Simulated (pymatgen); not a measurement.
# X-ray and neutron powder patterns of Na₂CO₃

Na₂CO₃, monoclinic, space group C2/m (No. 12), a = 8.920 Å, b = 5.245 Å, c = 6.050 Å and β = 101.3°. The two patterns below are simulations from the same structure, for X-rays of 0.4959 Å and neutrons of 2.41 Å (without magnetic scattering). The axis Q = 4π sin θ/λ doesn’t depend on the wavelength, so lines of the same planes stand at the same place.

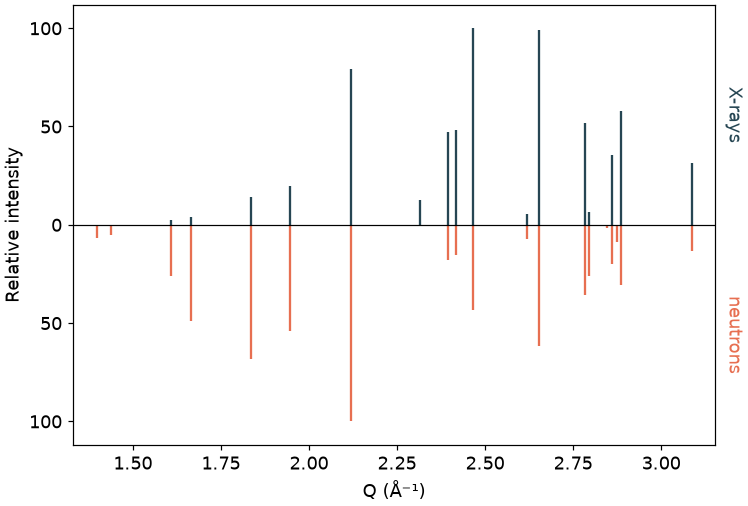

In the range that both cover, (310) (d = 2.548 Å) is the strongest line with X-rays and (002) (d = 2.966 Å) with neutrons. (111) goes from 14 % with X-rays to 68 % with neutrons. (310) goes from 100 % with X-rays to 43 % with neutrons. X-rays scatter from electrons, so Na with 11 of them outweighs C with 6, and the atoms' scattering falls off towards high Q. Neutrons scatter from nuclei, without such a fall-off, and with scattering lengths that have nothing to do with the number of electrons: 3.6 fm for Na, 5.8 fm for O and 6.6 fm for C. Both patterns are scaled to their strongest line in the range shown; lines under about 2 % are missing.

Wall times of the underlying runs (pymatgen, Na2CO3), all on 1 thread of Arm Neoverse V2, shared host:

| run | wall time |
| --- | --- |
| X-ray powder pattern | 1.2 s |
| neutron powder pattern | 1.2 s |
